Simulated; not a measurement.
# Which axis? Three views of Pb₂Rh

Pb₂Rh (space group I4/mcm, No. 140), a = 6.712 Å and c = 5.828 Å. This is the relaxed structure, by PBE with D3(BJ) dispersion.

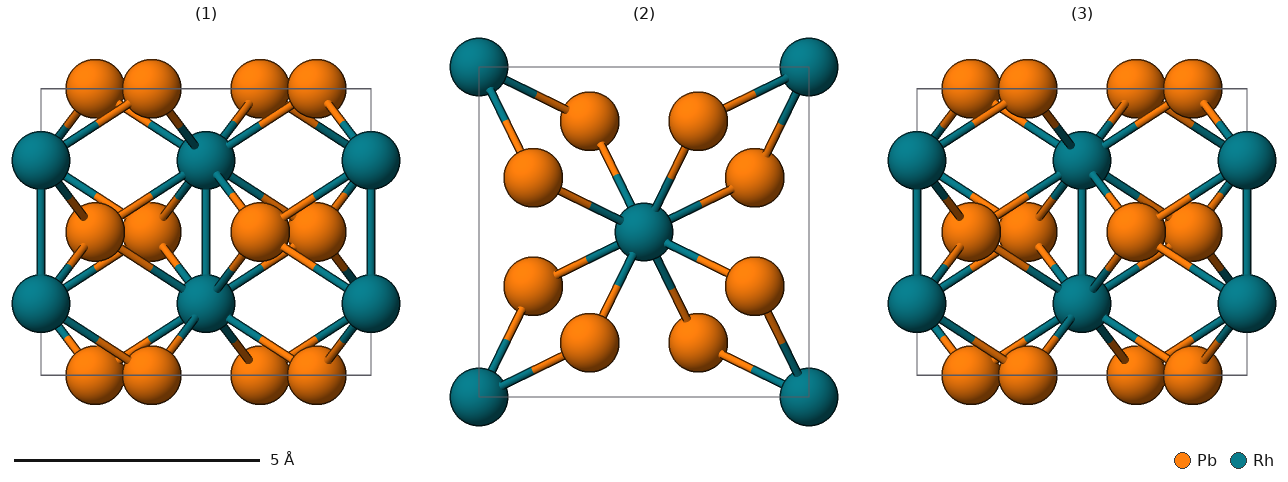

**Which panel looks down c?** Panel (2). Down c the outline of a tetragonal cell is a square, 6.71 Å on a side. The other two show rectangles of 6.71 by 5.83 Å.

Atoms that lie behind one another merge in such a view: the 22 balls drawn show at 18 places down a, 18 places down b and 13 places down c.

Cost of the run (cell relaxation, PBE+D3(BJ), RhPb2, 6 atoms, k-mesh 8×8×8, cutoff 420 eV): 22 s of wall time on 8 threads of Arm Neoverse V2, shared host.
